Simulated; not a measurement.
## Single-point calculation, with input and output: MgO

- system: MgO (P6₃/mmc, 4 atoms in the cell)
- method: DFT, LDA, dispersion d4, plane waves, PAW, no spin polarisation

The structure derives from a Materials Project entry. Figures and captions count atoms from 1; the log counts them from 0 in places.

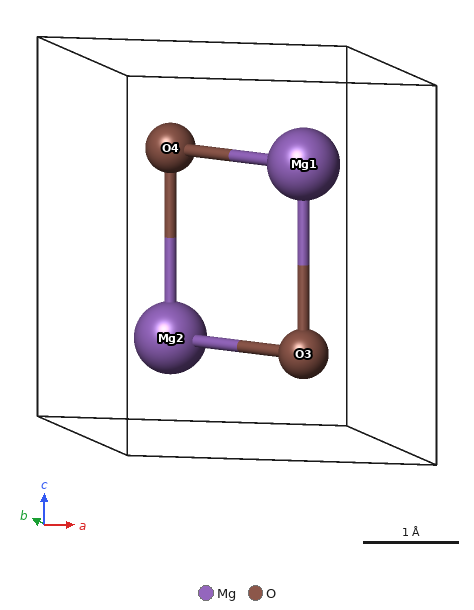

Fig. 1: The structure as given in the input (ball-and-stick view of the cell of the calculation, seen slightly off an axis; atoms are numbered from 1 in the order of the input).

Results in brief

```tsv
quantity	value
outcome	converged
space group (tolerance 0.01 Å)	P6₃/mmc (194)
electrons treated	32
free energy	−4920.3218 eV
Fermi energy	7.197 eV
gap on the k-point mesh	3.96 eV
pressure	11.69 GPa
largest force (length of the vector)	under 0.001 eV/Å
hardware	1 thread of Intel Xeon (Sapphire Rapids), 32 GiB of memory available, shared host
wall time	2.1 s
peak memory	0.37 GiB
```

Notes

Settings chosen away from the usual ones: hamiltonian.dispersion set to d4; scf.occupations.method set to tetrahedron_uncorrected (from fixed). Notes on the run: the dispersion correction has no parameters fitted for this combination and takes those fitted for PBE. The cell is under a pressure of 11.7 GPa at this level, so it is not at its equilibrium volume.

Input file
```yaml
crystal:
  lattice:
    - [3.3465343572, 0.0, 0.0]
    - [-1.6732671786, 2.898183768, 0.0]
    - [0.0, 0.0, 4.0279805835]
  atoms:
    - { symbol: Mg, position: [0.6666666667, 0.3333333333, 0.75] }
    - { symbol: Mg, position: [0.3333333333, 0.6666666667, 0.25] }
    - { symbol: O, position: [0.6666666667, 0.3333333333, 0.25] }
    - { symbol: O, position: [0.3333333333, 0.6666666667, 0.75] }
basis:
  ecutwfc: 420
kpoints:
  mp_grid: { grid: [12, 12, 6] }
hamiltonian:
  xc: lda
  dispersion: d4
scf:
  occupations: { method: tetrahedron_uncorrected }
output:
  forces: true
  eigenvalues: true
  stress: true
```

Command:
```bash
dft run input.yaml --threads 1 --pin off --max-ram 3072MiB --backend cpu --events-out ev --progress --plain --runs-dir out
```

The program's output
```
Warning: the engine holds no damping parameters fitted to this dispersion correction and functional, so the run takes those fitted to pbe (hamiltonian.dispersion, under Limitations)
Engine: dft, x86_64-unknown-linux-gnu
Pseudopotentials: kind: paw
Pseudopotential: Mg, paw, valence charge 10, recommended cutoff 420 eV (normal), Mg.paw
Pseudopotential: O, paw, valence charge 6, recommended cutoff 420 eV (normal), O.paw
Functional definition: SPW92
  exchange = slater_x
  correlation = pw_c
Crystal: 4 atoms, lattice volume = 39.067 Å³
Basis set: ecut = 420 eV, 769 PW (Γ)
Bands: 20, of which v1, the nominal top of the filled ones, is band 16 counted from 1 (15 counted from 0)
Symmetry: 24 space group operations
Space group: P63/mmc (ITA 194), of the structure as read, at distance tolerance 3.4e-5 Å
k-points: 76 of 864
Non-local potential: Mg, projectors of the file, l = 0: 3, l = 1: 2, l = 2: 1
Non-local potential: O, projectors of the file, l = 0: 2, l = 1: 2, l = 2: 1
PAW form: soft (Blöchl's): semilocal exchange-correlation on the pseudo side does not see the compensation charge
PAW frozen core: Mg, regenerated for the run's functional, and the local potential with it (the file was generated under x = pbe(κ = 0.804, μ = 0.2195149727645171), c = pbe(β = 0.06672455060314922))
PAW frozen core: O, regenerated for the run's functional, and the local potential with it (the file was generated under x = pbe(κ = 0.804, μ = 0.2195149727645171), c = pbe(β = 0.06672455060314922))
PAW one-centre angular grid: Mg, 110 points (default); XC on 64 Gauss nodes
PAW one-centre angular grid: O, 110 points (default); XC on 64 Gauss nodes
Initial density: superposition of atomic densities (neutral atoms: chi_scale 0, normalization atom), corrected by the library's trained network
Initial wavefunctions: pseudopotential atomic-orbital guess
Functional: x = slater, c = lda
SCF iter   1: F=—  HF=-4920.357990 eV  |F-HF|=—  |Δ(HF+E_count)|=         —  Δρ=1.72e-2  dr2=9.24e-2  ethr=1.77e-3  ⟨swp⟩=6.1  Hψ=7277  notcnv=0
preconditioner: auto → none  [insulator: Δε(μ)=3.752 eV  Ē_g=15.705 eV  n_scr=8 (ndim 8)  ℏωp=23.8 eV  f_vac=0.038  ε∞_Penn≈3.3]
SCF iter   2: F=—  HF=-4920.328373 eV  |F-HF|=—  |Δ(HF+E_count)|=   2.96e-2  Δρ=8.85e-3  dr2=1.66e-2  ethr=2.89e-4  ⟨swp⟩=2.0  Hψ=3028  notcnv=0
SCF iter   3: F=—  HF=-4920.322336 eV  |F-HF|=—  |Δ(HF+E_count)|=   6.04e-3  Δρ=1.99e-3  dr2=7.71e-4  ethr=5.18e-5  ⟨swp⟩=2.0  Hψ=2406  notcnv=0
SCF iter   4: F=—  HF=-4920.321810 eV  |F-HF|=—  |Δ(HF+E_count)|=   5.26e-4  Δρ=3.69e-4  dr2=2.54e-5  ethr=2.41e-6  ⟨swp⟩=2.0  Hψ=3041  notcnv=0
SCF iter   5: F=—  HF=-4920.321799 eV  |F-HF|=—  |Δ(HF+E_count)|=   1.05e-5  Δρ=2.87e-5  dr2=1.29e-7  ethr=7.93e-8  ⟨swp⟩=3.0  Hψ=2427  notcnv=0
SCF iter   6: F=-4920.321799 eV  HF=-4920.321799 eV  |F-HF|=5.58e-10  |Δ(HF+E_count)|=   1.04e-7  Δρ=3.74e-6  dr2=1.75e-9  ethr=3.13e-10  ⟨swp⟩=4.0  Hψ=5390  notcnv=0
SCF 1 converged in 6 iterations: F = -4920.321799 eV  dr2 = 1.75e-9
  greatest PAW one-centre occupation: 1.001 electrons in one spin orbital (limit 2), on the Mg atom at site 1 (counted from 0), in its partial waves of l = 1
```

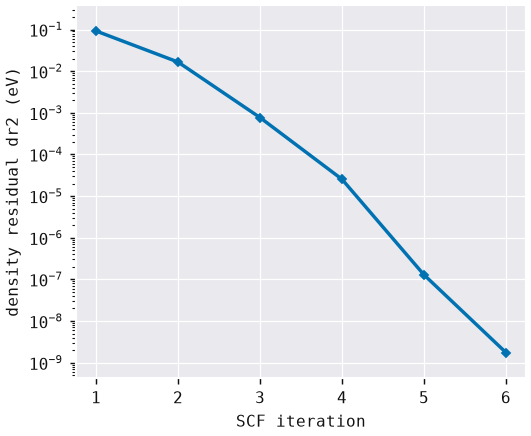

Fig. 2: Convergence of the self-consistent field: density residual dr2 against the SCF iteration. The residual falls at every step.

```
SCF converged after 6 iterations
Free energy (F): -4920.321799 eV
Harris-Foulkes:  -4920.321799 eV  (|F-HF|=5.58e-10)
Internal energy: -4920.321799 eV  (E = F + TS)
E sigma→0 (E₀):  -4920.321799 eV
Fermi energy:    7.197209 eV
--- Per-component energies (eV) ---
  E_band       = -607.138162
  E_kinetic    = 514.980085
  E_local      = -3505.060581  (includes V_loc(G=0)·N_el)
  E_nonlocal   = 292.057836
  E_hartree    = 1243.443213
  E_xc         = -208.737274
  E_vxc        = -269.451332  (∫ρ·V_xc dr)
  E_paw        = -835.430765  (= ΣΔE_a)
  E_vpaw       = -126.556165  (= ΣTr[D̂ρ^β])
  E_aug_tail   = 0.005036  (compensation charges beyond the density's cutoff)
  E_ewald      = -2421.413375
  E_disp       = -0.660775  (pairwise vdW)
  E_core_change = 0.494802  (= ΣΔE_core)
  E_smearing   = -0.000000  (= −TS)
  E_closure    = -0.000000  (closes the sum)
  Σ components = -4920.321799   (vs F -4920.321799, Δ=0.00e0)
--- Forces (eV/Å), atoms counted from 1 ---
  atom   1  Mg     0.00000000     0.00000000    -0.00000000
  atom   2  Mg     0.00000000    -0.00000000     0.00000000
  atom   3  O      0.00000000     0.00000000    -0.00000000
  atom   4  O     -0.00000000    -0.00000000     0.00000000
  max |Σ_I F_I| component: 5.46e-17 eV/Å
--- Stress (GPa, compression-positive) ---
       11.655601       0.000000      -0.000000
        0.000000      11.655601       0.000000
        0.000000       0.000000      11.765850
  P = ⅓ Tr σ = 11.6924 GPa (116.924 kbar)
--- Band table (eV; the first three rows and the last of 76) ---
  k-point 0: bands = ["-63.8869", "-63.8635", "-31.3816", "-31.3401", "-31.3401", "-31.2967", "-31.2967", "-31.2581", "-10.0438", "-8.2479", "3.0691", "5.2070", "5.2070", "6.2090", "6.2090", "7.1972", "11.1531", "17.4045", "20.1841", "20.3103"]
  k-point 1: bands = ["-63.8854", "-63.8651", "-31.3745", "-31.3372", "-31.3372", "-31.2996", "-31.2996", "-31.2676", "-9.9224", "-8.3638", "3.2200", "5.2674", "5.2674", "6.1343", "6.1343", "6.6624", "11.6820", "16.8347", "20.1778", "20.1778"]
  k-point 2: bands = ["-63.8811", "-63.8693", "-31.3543", "-31.3291", "-31.3291", "-31.3074", "-31.3074", "-31.2926", "-9.5899", "-8.6865", "3.6952", "5.4369", "5.4369", "5.5805", "5.9376", "5.9376", "12.8264", "15.5986", "20.1836", "20.1836"]
  k-point 75: bands = ["-63.8734", "-63.8734", "-31.3951", "-31.3951", "-31.3342", "-31.3342", "-31.2706", "-31.2706", "-8.6444", "-8.6444", "3.1317", "3.1317", "4.3119", "4.3119", "6.7041", "6.7041", "15.5431", "15.5431", "18.9497", "18.9497"]
```

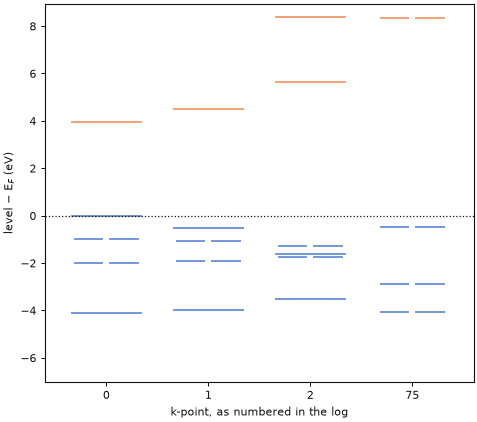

Fig. 3: Kohn–Sham levels near the Fermi level (dotted) at the few k-points that the log prints; levels within 0.02 eV of each other stand side by side. Among these points the highest filled and lowest empty levels are 3.96 eV apart, which is the gap on the mesh.
